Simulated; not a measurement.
## Run report: Ga4As4H2C, geometry relaxation (part 1 of 4)

The run: geometry relaxation of Ga4As4H2C (slab, 22 atoms in the cell). Method and program: DFT PBE, scalar-relativistic, plane waves, PAW, no spin polarisation.

The structure derives from an entry of the Crystallography Open Database. The input holds or restrains some coordinates. Forces given for the steps count only the free coordinates. It belongs to a series of runs on one base structure; here: 1 C2H4 a cell, flat, over a bridge Ga-As site.

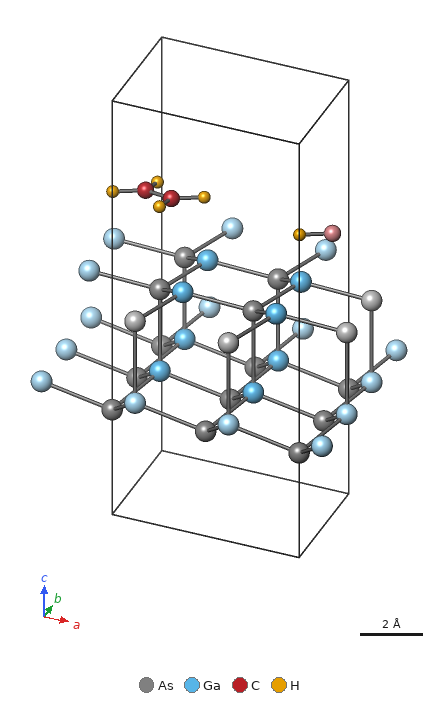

Fig. 1: The starting structure (ball-and-stick view of the cell of the calculation, with the vacuum cut short, seen slightly off an axis; neighbours outside the cell are drawn fainter). An atom can appear more than once, as a periodic image.

The input:
```yaml
crystal:
  lattice:
    - [8.1252007246, 0.0, 0.0]
    - [-4.0626003623, 7.0366302384, 0.0]
    - [0.0, 0.0, 22.1463741319]
  atoms:
    - { symbol: As, position: [0.5, 0.0, 0.3612329473] }
    - { symbol: As, position: [0.5, 0.5, 0.3612329473] }
    - { symbol: As, position: [0.0, 0.0, 0.3612329473] }
    - { symbol: As, position: [0.0, 0.5, 0.3612329473] }
    - { symbol: Ga, position: [0.1666666667, 0.8333333333, 0.398678121] }
    - { symbol: Ga, position: [0.1666666667, 0.3333333333, 0.398678121] }
    - { symbol: Ga, position: [0.6666666667, 0.8333333333, 0.398678121] }
    - { symbol: Ga, position: [0.6666666667, 0.3333333333, 0.398678121] }
    - { symbol: As, position: [0.6666666667, 0.8333333333, 0.5230419062] }
    - { symbol: As, position: [0.6666666667, 0.3333333333, 0.5230419062] }
    - { symbol: As, position: [0.1666666667, 0.8333333333, 0.5230419062] }
    - { symbol: As, position: [0.1666666667, 0.3333333333, 0.5230419062] }
    - { symbol: Ga, position: [0.3333333333, 0.6666666667, 0.5459189073] }
    - { symbol: Ga, position: [0.3333333333, 0.1666666667, 0.5459189073] }
    - { symbol: Ga, position: [0.8333333333, 0.6666666667, 0.5459189073] }
    - { symbol: Ga, position: [0.8333333333, 0.1666666667, 0.5459189073] }
    - { symbol: C, position: [0.25, 0.25, 0.675059686] }
    - { symbol: C, position: [0.1042316517, 0.2815089547, 0.675059686] }
    - { symbol: H, position: [0.3947707392, 0.3684331607, 0.675059686] }
    - { symbol: H, position: [0.2249510375, 0.1056954435, 0.675059686] }
    - { symbol: H, position: [-0.0405225089, 0.1630939222, 0.675059686] }
    - { symbol: H, position: [0.1292832231, 0.4258269139, 0.675059686] }
basis:
  ecutwfc: 420
kpoints:
  mp_grid: { grid: [2, 2, 1] }
hamiltonian:
  xc: pbe
scf:
  occupations: { method: gaussian, width: 0.05 }
output:
  forces: true
  eigenvalues: true
  write_density: true
  write_potential: true
  elf: true
  volumetric_format: npy
relax:
  adjacent_minimum: "off"
  f_tol: 0.04
  max_steps: 100
  constraints: [{ sites: [0, 1, 2, 3, 4, 5, 6, 7] }]
efield:
  axis: 3
  dipole_correction: true
  ramp_width: 0.04
```

Launch command:
```bash
dft run input.yaml --threads 4 --pin off --max-ram 10240MiB --backend cpu --events-out ev --progress --plain --runs-dir out
```

Output:
```
Engine: dft, x86_64-unknown-linux-gnu
Pseudopotentials: kind: paw
Pseudopotential: As, paw, valence charge 15, recommended cutoff 420 eV (normal), As.paw
Pseudopotential: Ga, paw, valence charge 13, recommended cutoff 420 eV (normal), Ga.paw
Pseudopotential: C, paw, valence charge 4, recommended cutoff 420 eV (normal), C.paw
Pseudopotential: H, paw, valence charge 1, recommended cutoff 420 eV (normal), H.paw
Functional definition: PBE
  parameter kappa = 0.804
  parameter beta = 0.06672455060314922
  exchange = pbe_x(kappa = kappa, mu = beta*pi^2/3)
  correlation = pbe_c(beta = beta)
Crystal: 22 atoms, lattice volume = 1266.198 Å³
Basis set: ecut = 420 eV, 24849 PW (Γ), exchange–correlation on 120×120×300 points (8 copies of the dense FFT grid, shifted against one another)
Bands: 142, of which v1, the nominal top of the filled ones, is band 118 counted from 1 (117 counted from 0)
Symmetry: 1 space group operations
Space group: P1 (ITA 1), of the structure as read, at distance tolerance 1.1e-4 Å
k-points: 4
Non-local potential: As, projectors of the file, l = 0: 2, l = 1: 2, l = 2: 3, l = 3: 1
Non-local potential: Ga, projectors of the file, l = 0: 2, l = 1: 2, l = 2: 3, l = 3: 1
Non-local potential: C, projectors of the file, l = 0: 2, l = 1: 2, l = 2: 1
Non-local potential: H, projectors of the file, l = 0: 2, l = 1: 1
PAW form: soft (Blöchl's): semilocal exchange-correlation on the pseudo side does not see the compensation charge
PAW one-centre angular grid: As, 590 points (default); XC on 64 Gauss nodes
PAW one-centre angular grid: Ga, 590 points (default); XC on 64 Gauss nodes
PAW one-centre angular grid: C, 110 points (default); XC on 64 Gauss nodes
PAW one-centre angular grid: H, 110 points (default); XC on 64 Gauss nodes
Initial density: superposition of atomic densities (neutral atoms: chi_scale 0, normalization atom), corrected by the library's trained network
Initial wavefunctions: pseudopotential atomic-orbital guess
Functional: x = pbe(κ = 0.804, μ = 0.2195149727645171), c = pbe(β = 0.06672455060314922)
SCF iter   1: F=—  HF=-69677.745775 eV  |F-HF|=—  |Δ(HF+E_count)|=         —  Δρ=1.86e-3  dr2=2.05e-1  ethr=1.77e-3  p=0.401 e·Å  D=5.73e-2 V/Å  ΔV_dip=-1.27 eV  dr2_dipole=1.03e-1  V_vac-E_F(+/−)=4.13/5.40 eV  ⟨swp⟩=6.0  Hψ=2174  notcnv=0  defer=31
efield: sawtooth ramp at fractional position 0.9981 (placed from the atoms, in the widest stretch of the axis that holds none; the zero of the levels goes with the place), width 0.0400; the density the first Hamiltonian is built on has a dipole p = 0.401 e·Å; the dipole correction subtracts the counter field D = 5.73e-2 V/Å, which shifts the + side's vacuum level by -1.27 eV against the − side's; the planar-averaged density in the ramp window peaks in size at 3.0e-5 e/Å³
preconditioner: auto → LDOS  [insulator: Δε(μ)=0.637 eV  Ē_g=13.499 eV  σ=0.050 eV  W_gap=0.50  n_scr=188 (ndim 8)  ℏωp=13.0 eV  f_vac=0.620  D(μ)=11.33/eV (n_scr^D=50)  ε∞_Penn≈1.9  β→1.0]
SCF iter   2: F=—  HF=-69677.787833 eV  |F-HF|=—  |Δ(HF+E_count)|=   4.21e-2  Δρ=2.45e-3  dr2=4.85e-1  ethr=8.70e-5  p=0.864 e·Å  D=1.24e-1 V/Å  ΔV_dip=-2.74 eV  dr2_dipole=1.75e-1  V_vac-E_F(+/−)=2.80/5.53 eV  ⟨swp⟩=3.0  Hψ=1019  notcnv=0  defer=70
SCF iter   3: F=—  HF=-69677.710943 eV  |F-HF|=—  |Δ(HF+E_count)|=   7.69e-2  Δρ=7.53e-4  dr2=3.40e-2  ethr=8.70e-5  p=0.649 e·Å  D=9.28e-2 V/Å  ΔV_dip=-2.05 eV  dr2_dipole=5.47e-3  V_vac-E_F(+/−)=3.41/5.47 eV  ⟨swp⟩=3.0  Hψ=1017  notcnv=0  defer=70
SCF iter   4: F=—  HF=-69677.704801 eV  |F-HF|=—  |Δ(HF+E_count)|=   6.14e-3  Δρ=1.57e-4  dr2=8.89e-4  ethr=1.44e-5  p=0.667 e·Å  D=9.54e-2 V/Å  ΔV_dip=-2.11 eV  dr2_dipole=1.39e-4  V_vac-E_F(+/−)=3.35/5.46 eV  ⟨swp⟩=2.0  Hψ=669  notcnv=0  defer=70
SCF iter   5: F=—  HF=-69677.704735 eV  |F-HF|=—  |Δ(HF+E_count)|=   6.64e-5  Δρ=5.18e-5  dr2=6.00e-5  ethr=3.77e-7  p=0.675 e·Å  D=9.65e-2 V/Å  ΔV_dip=-2.14 eV  dr2_dipole=4.92e-7  V_vac-E_F(+/−)=3.33/5.47 eV  ⟨swp⟩=2.5  Hψ=982  notcnv=0  defer=70
SCF iter   6: F=-69677.704731 eV  HF=-69677.704742 eV  |F-HF|=1.09e-5  |Δ(HF+E_count)|=   7.27e-6  Δρ=2.78e-5  dr2=1.87e-5  ethr=1.69e-8  p=0.675 e·Å  D=9.65e-2 V/Å  ΔV_dip=-2.14 eV  dr2_dipole=4.72e-7  V_vac-E_F(+/−)=3.33/5.47 eV  ⟨swp⟩=22.2  Hψ=6266  notcnv=0
SCF 1 converged in 6 iterations: F = -69677.704731 eV  dr2 = 1.87e-5
  greatest PAW one-centre occupation: 0.999 electrons in one spin orbital (limit 2), on the As atom at site 0 (counted from 0), in its partial waves of l = 2
relax step   1: F+E_penalty+E_count = -69677.70473100 eV  Δ(F+E_penalty+E_count) = +0.000e0 eV  max|allowed force component| = 5.593e-1 eV/Å  Δτ_max = 0.0000 Å  (6 SCF iters, dr2 threshold 4.00e-5 eV, accepted)
Initial density: handed on by an earlier stage of this run
Initial wavefunctions: those handed on with the density
iter 1 solved again at ethr=3.70e-4 eV; its pass at ethr=3.10e-3 eV (dr2=8.74e-1 eV) is discarded
SCF iter   1: F=—  HF=-69678.066592 eV  |F-HF|=—  |Δ(HF+E_count)|=         —  Δρ=1.03e-2  dr2=8.89e-1  ethr=3.70e-4  p=0.675 e·Å  D=9.65e-2 V/Å  ΔV_dip=-2.14 eV  dr2_dipole=1.35e-5  V_vac-E_F(+/−)=3.34/5.47 eV  ⟨swp⟩=2.0  Hψ=1898  notcnv=0  defer=66
efield: sawtooth ramp at fractional position 0.9981 (handed on by an earlier solve), width 0.0400; the density the first Hamiltonian is built on has a dipole p = 0.675 e·Å; the dipole correction subtracts the counter field D = 9.65e-2 V/Å, which shifts the + side's vacuum level by -2.14 eV against the − side's; the planar-averaged density in the ramp window peaks in size at 4.1e-6 e/Å³
preconditioner: auto → LDOS  [metal: Δε(μ)=0.001 eV  Ē_g=13.422 eV  σ=0.050 eV  W_gap=0.01  n_scr=188 (ndim 8)  ℏωp=13.0 eV  f_vac=0.621  D(μ)=11.28/eV (n_scr^D=50)  β→1.0]
SCF iter   2: F=—  HF=-69678.018137 eV  |F-HF|=—  |Δ(HF+E_count)|=   4.85e-2  Δρ=4.77e-3  dr2=5.80e-1  ethr=3.70e-4  p=0.536 e·Å  D=7.67e-2 V/Å  ΔV_dip=-1.70 eV  dr2_dipole=1.06e-3  V_vac-E_F(+/−)=3.79/5.49 eV  ⟨swp⟩=5.0  Hψ=1013  notcnv=0  defer=66
SCF iter   3: F=—  HF=-69677.818794 eV  |F-HF|=—  |Δ(HF+E_count)|=   1.99e-1  Δρ=8.85e-4  dr2=1.74e-2  ethr=2.46e-4  p=0.630 e·Å  D=9.00e-2 V/Å  ΔV_dip=-1.99 eV  dr2_dipole=9.08e-4  V_vac-E_F(+/−)=3.49/5.48 eV  ⟨swp⟩=3.0  Hψ=1020  notcnv=0  defer=70
SCF iter   4: F=—  HF=-69677.817213 eV  |F-HF|=—  |Δ(HF+E_count)|=   1.58e-3  Δρ=4.98e-4  dr2=6.52e-3  ethr=7.39e-6  p=0.646 e·Å  D=9.23e-2 V/Å  ΔV_dip=-2.04 eV  dr2_dipole=3.77e-4  V_vac-E_F(+/−)=3.43/5.48 eV  ⟨swp⟩=2.2  Hψ=906  notcnv=0  defer=70
SCF iter   5: F=—  HF=-69677.815977 eV  |F-HF|=—  |Δ(HF+E_count)|=   1.24e-3  Δρ=1.16e-4  dr2=5.01e-4  ethr=2.76e-6  p=0.640 e·Å  D=9.15e-2 V/Å  ΔV_dip=-2.03 eV  dr2_dipole=5.34e-5  V_vac-E_F(+/−)=3.45/5.48 eV  ⟨swp⟩=2.0  Hψ=844  notcnv=0  defer=70
SCF iter   6: F=—  HF=-69677.815885 eV  |F-HF|=—  |Δ(HF+E_count)|=   9.19e-5  Δρ=3.99e-5  dr2=2.43e-5  ethr=2.12e-7  p=0.638 e·Å  D=9.12e-2 V/Å  ΔV_dip=-2.02 eV  dr2_dipole=9.53e-7  V_vac-E_F(+/−)=3.46/5.48 eV  ⟨swp⟩=2.0  Hψ=644  notcnv=0  defer=70
SCF iter   7: F=-69677.815886 eV  HF=-69677.815887 eV  |F-HF|=6.06e-7  |Δ(HF+E_count)|=   1.67e-6  Δρ=9.72e-6  dr2=2.52e-6  ethr=8.28e-9  p=0.638 e·Å  D=9.12e-2 V/Å  ΔV_dip=-2.02 eV  dr2_dipole=2.74e-7  V_vac-E_F(+/−)=3.46/5.48 eV  ⟨swp⟩=21.0  Hψ=5691  notcnv=0
SCF 2 converged in 7 iterations: F = -69677.815886 eV  dr2 = 2.52e-6
[... from here on the iterations of each SCF are left out, up to the last one ...]
relax step   2: F+E_penalty+E_count = -69677.81588612 eV  Δ(F+E_penalty+E_count) = -1.112e-1 eV  max|allowed force component| = 3.959e-1 eV/Å  Δτ_max = 0.1945 Å  (7 SCF iters, dr2 threshold 1.96e-5 eV, accepted)
[... from here on the SCF iterations and repeated set-up lines of each step are left out, up to the last step ...]
SCF 3 converged in 7 iterations: F = -69677.881869 eV  dr2 = 9.85e-7
relax step   3: F+E_penalty+E_count = -69677.88186913 eV  Δ(F+E_penalty+E_count) = -6.598e-2 eV  max|allowed force component| = 1.622e-1 eV/Å  Δτ_max = 0.1944 Å  (7 SCF iters, dr2 threshold 9.80e-6 eV, accepted)
SCF 4 converged in 9 iterations: F = -69677.920209 eV  dr2 = 7.93e-7
relax step   4: F+E_penalty+E_count = -69677.92020933 eV  Δ(F+E_penalty+E_count) = -3.834e-2 eV  max|allowed force component| = 7.247e-2 eV/Å  Δτ_max = 0.2000 Å  (9 SCF iters, dr2 threshold 4.41e-6 eV, accepted)
SCF 5 converged in 11 iterations: F = -69677.942393 eV  dr2 = 1.65e-8
relax step   5: F+E_penalty+E_count = -69677.94239304 eV  Δ(F+E_penalty+E_count) = -2.218e-2 eV  max|allowed force component| = 9.820e-2 eV/Å  Δτ_max = 0.1951 Å  (11 SCF iters, accepted)
SCF 6 converged in 8 iterations: F = -69677.956266 eV  dr2 = 1.12e-6
relax step   6: F+E_penalty+E_count = -69677.95626574 eV  Δ(F+E_penalty+E_count) = -1.387e-2 eV  max|allowed force component| = 1.108e-1 eV/Å  Δτ_max = 0.1948 Å  (8 SCF iters, dr2 threshold 1.93e-6 eV, accepted)
SCF 7 converged in 7 iterations: F = -69677.965255 eV  dr2 = 2.68e-6
relax step   7: F+E_penalty+E_count = -69677.96525461 eV  Δ(F+E_penalty+E_count) = -8.989e-3 eV  max|allowed force component| = 1.072e-1 eV/Å  Δτ_max = 0.1950 Å  (7 SCF iters, dr2 threshold 1.23e-5 eV, accepted)
SCF 8 converged in 7 iterations: F = -69677.970931 eV  dr2 = 2.59e-6
relax step   8: F+E_penalty+E_count = -69677.97093132 eV  Δ(F+E_penalty+E_count) = -5.677e-3 eV  max|allowed force component| = 8.550e-2 eV/Å  Δτ_max = 0.1944 Å  (7 SCF iters, dr2 threshold 1.08e-5 eV, accepted)
SCF 9 converged in 7 iterations: F = -69677.973846 eV  dr2 = 1.38e-6
relax step   9: F+E_penalty+E_count = -69677.97384561 eV  Δ(F+E_penalty+E_count) = -2.914e-3 eV  max|allowed force component| = 5.082e-2 eV/Å  Δτ_max = 0.1944 Å  (7 SCF iters, dr2 threshold 4.65e-6 eV, accepted)
SCF 10 converged in 9 iterations: F = -69677.974329 eV  dr2 = 4.30e-8
relax step  10: F+E_penalty+E_count = -69677.97432949 eV  Δ(F+E_penalty+E_count) = -4.839e-4 eV  max|allowed force component| = 8.401e-2 eV/Å  Δτ_max = 0.1914 Å  (9 SCF iters, accepted)
SCF 11 converged in 9 iterations: F = -69677.975119 eV  dr2 = 2.63e-9
relax step  11: F+E_penalty+E_count = -69677.97511920 eV  Δ(F+E_penalty+E_count) = -7.897e-4 eV  max|allowed force component| = 1.266e-1 eV/Å  Δτ_max = 0.1074 Å  (9 SCF iters, dr2 threshold 2.49e-6 eV, accepted)
SCF 12 converged in 6 iterations: F = -69677.976296 eV  dr2 = 2.25e-6
relax step  12: F+E_penalty+E_count = -69677.97629607 eV  Δ(F+E_penalty+E_count) = -1.177e-3 eV  max|allowed force component| = 6.300e-2 eV/Å  Δτ_max = 0.0462 Å  (6 SCF iters, dr2 threshold 1.60e-5 eV, accepted)
SCF 13 converged in 9 iterations: F = -69677.977085 eV  dr2 = 9.59e-9
relax step  13: F+E_penalty+E_count = -69677.97708546 eV  Δ(F+E_penalty+E_count) = -7.894e-4 eV  max|allowed force component| = 4.342e-2 eV/Å  Δτ_max = 0.0644 Å  (9 SCF iters, accepted)
SCF 14 converged in 8 iterations: F = -69677.978767 eV  dr2 = 5.50e-8
relax step  14: F+E_penalty+E_count = -69677.97876733 eV  Δ(F+E_penalty+E_count) = -1.682e-3 eV  max|allowed force component| = 7.728e-2 eV/Å  Δτ_max = 0.1960 Å  (8 SCF iters, accepted)
SCF 15 converged in 7 iterations: F = -69677.979072 eV  dr2 = 3.43e-7
relax step  15: F+E_penalty+E_count = -69677.97907207 eV  Δ(F+E_penalty+E_count) = -3.047e-4 eV  max|allowed force component| = 1.500e-1 eV/Å  Δτ_max = 0.1507 Å  (7 SCF iters, dr2 threshold 2.84e-6 eV, accepted)
SCF 16 converged in 6 iterations: F = -69677.979942 eV  dr2 = 1.13e-6
relax step  16: F+E_penalty+E_count = -69677.97994179 eV  Δ(F+E_penalty+E_count) = -8.697e-4 eV  max|allowed force component| = 7.077e-2 eV/Å  Δτ_max = 0.0269 Å  (6 SCF iters, dr2 threshold 2.25e-5 eV, accepted)
SCF 17 converged in 10 iterations: F = -69677.980779 eV  dr2 = 8.19e-9
relax step  17: F+E_penalty+E_count = -69677.98077852 eV  Δ(F+E_penalty+E_count) = -8.367e-4 eV  max|allowed force component| = 1.368e-2 eV/Å  Δτ_max = 0.0539 Å  (10 SCF iters, accepted)
SCF 18 converged in 9 iterations: F = -69677.981917 eV  dr2 = 6.99e-8
relax step  18: F+E_penalty+E_count = -69677.98191745 eV  Δ(F+E_penalty+E_count) = -1.139e-3 eV  max|allowed force component| = 5.955e-2 eV/Å  Δτ_max = 0.1369 Å  (9 SCF iters, accepted)
SCF 19 converged in 10 iterations: F = -69677.982520 eV  dr2 = 7.43e-8
relax step  19: F+E_penalty+E_count = -69677.98251982 eV  Δ(F+E_penalty+E_count) = -6.024e-4 eV  max|allowed force component| = 1.225e-1 eV/Å  Δτ_max = 0.1941 Å  (10 SCF iters, accepted)
SCF 20 converged in 6 iterations: F = -69677.983526 eV  dr2 = 1.01e-6
relax step  20: F+E_penalty+E_count = -69677.98352614 eV  Δ(F+E_penalty+E_count) = -1.006e-3 eV  max|allowed force component| = 9.184e-2 eV/Å  Δτ_max = 0.0442 Å  (6 SCF iters, dr2 threshold 1.50e-5 eV, accepted)
SCF 21 converged in 7 iterations: F = -69677.984147 eV  dr2 = 3.63e-8
relax step  21: F+E_penalty+E_count = -69677.98414712 eV  Δ(F+E_penalty+E_count) = -6.210e-4 eV  max|allowed force component| = 9.753e-2 eV/Å  Δτ_max = 0.0352 Å  (7 SCF iters, dr2 threshold 4.74e-6 eV, accepted)
SCF 22 converged in 8 iterations: F = -69677.985300 eV  dr2 = 5.10e-8
relax step  22: F+E_penalty+E_count = -69677.98529978 eV  Δ(F+E_penalty+E_count) = -1.153e-3 eV  max|allowed force component| = 1.260e-1 eV/Å  Δτ_max = 0.1475 Å  (8 SCF iters, dr2 threshold 5.35e-6 eV, accepted)
SCF 23 converged in 7 iterations: F = -69677.985998 eV  dr2 = 3.05e-6
relax step  23: F+E_penalty+E_count = -69677.98599756 eV  Δ(F+E_penalty+E_count) = -6.978e-4 eV  max|allowed force component| = 1.763e-1 eV/Å  Δτ_max = 0.1938 Å  (7 SCF iters, dr2 threshold 1.59e-5 eV, accepted)
SCF 24 converged in 5 iterations: F = -69677.986748 eV  dr2 = 1.35e-6
relax step  24: F+E_penalty+E_count = -69677.98674812 eV  Δ(F+E_penalty+E_count) = -7.506e-4 eV  max|allowed force component| = 1.346e-1 eV/Å  Δτ_max = 0.0152 Å  (5 SCF iters, dr2 threshold 3.11e-5 eV, accepted)
SCF 25 converged in 6 iterations: F = -69677.988388 eV  dr2 = 4.97e-6
relax step  25: F+E_penalty+E_count = -69677.98838841 eV  Δ(F+E_penalty+E_count) = -1.640e-3 eV  max|allowed force component| = 4.422e-2 eV/Å  Δτ_max = 0.1054 Å  (6 SCF iters, dr2 threshold 1.06e-5 eV, accepted)
SCF 26 converged in 11 iterations: F = -69677.988975 eV  dr2 = 1.86e-8
relax step  26: F+E_penalty+E_count = -69677.98897537 eV  Δ(F+E_penalty+E_count) = -5.870e-4 eV  max|allowed force component| = 1.571e-1 eV/Å  Δτ_max = 0.1967 Å  (11 SCF iters, accepted)
SCF 27 converged in 6 iterations: F = -69677.990859 eV  dr2 = 3.38e-7
relax step  27: F+E_penalty+E_count = -69677.99085868 eV  Δ(F+E_penalty+E_count) = -1.883e-3 eV  max|allowed force component| = 7.532e-2 eV/Å  Δτ_max = 0.0301 Å  (6 SCF iters, dr2 threshold 2.67e-6 eV, accepted)
SCF 28 converged in 8 iterations: F = -69677.992657 eV  dr2 = 3.14e-8
relax step  28: F+E_penalty+E_count = -69677.99265663 eV  Δ(F+E_penalty+E_count) = -1.798e-3 eV  max|allowed force component| = 4.354e-2 eV/Å  Δτ_max = 0.0999 Å  (8 SCF iters, accepted)
SCF 29 converged in 9 iterations: F = -69677.994307 eV  dr2 = 8.24e-8
relax step  29: F+E_penalty+E_count = -69677.99430708 eV  Δ(F+E_penalty+E_count) = -1.650e-3 eV  max|allowed force component| = 1.761e-1 eV/Å  Δτ_max = 0.1959 Å  (9 SCF iters, accepted)
SCF 30 converged in 6 iterations: F = -69677.993220 eV  dr2 = 7.91e-6
relax step  30: F+E_penalty+E_count = -69677.99321974 eV  Δ(F+E_penalty+E_count) = +1.087e-3 eV  max|allowed force component| = 3.097e-1 eV/Å  Δτ_max = 0.1950 Å  (6 SCF iters, dr2 threshold 1.04e-5 eV, rejected (line search))
SCF 31 converged in 8 iterations: F = -69677.997840 eV  dr2 = 2.69e-8
relax step  31: F+E_penalty+E_count = -69677.99784045 eV  Δ(F+E_penalty+E_count) = -3.533e-3 eV  max|allowed force component| = 7.724e-2 eV/Å  Δτ_max = 0.0947 Å  (8 SCF iters, accepted)
SCF 32 converged in 10 iterations: F = -69677.999804 eV  dr2 = 1.83e-9
relax step  32: F+E_penalty+E_count = -69677.99980383 eV  Δ(F+E_penalty+E_count) = -1.963e-3 eV  max|allowed force component| = 5.957e-2 eV/Å  Δτ_max = 0.0960 Å  (10 SCF iters, accepted)
SCF 33 converged in 8 iterations: F = -69678.002359 eV  dr2 = 6.23e-8
relax step  33: F+E_penalty+E_count = -69678.00235898 eV  Δ(F+E_penalty+E_count) = -2.555e-3 eV  max|allowed force component| = 8.205e-2 eV/Å  Δτ_max = 0.1461 Å  (8 SCF iters, accepted)
SCF 34 converged in 7 iterations: F = -69678.003334 eV  dr2 = 1.99e-6
```

The PBE relaxation behind this (22 atoms in its input) needed 7.5 min on 4 threads of Intel Xeon Platinum 8488C (Sapphire Rapids), with a peak memory of 3.6 GiB. The host was shared, so the time is rough. The program was a development build.
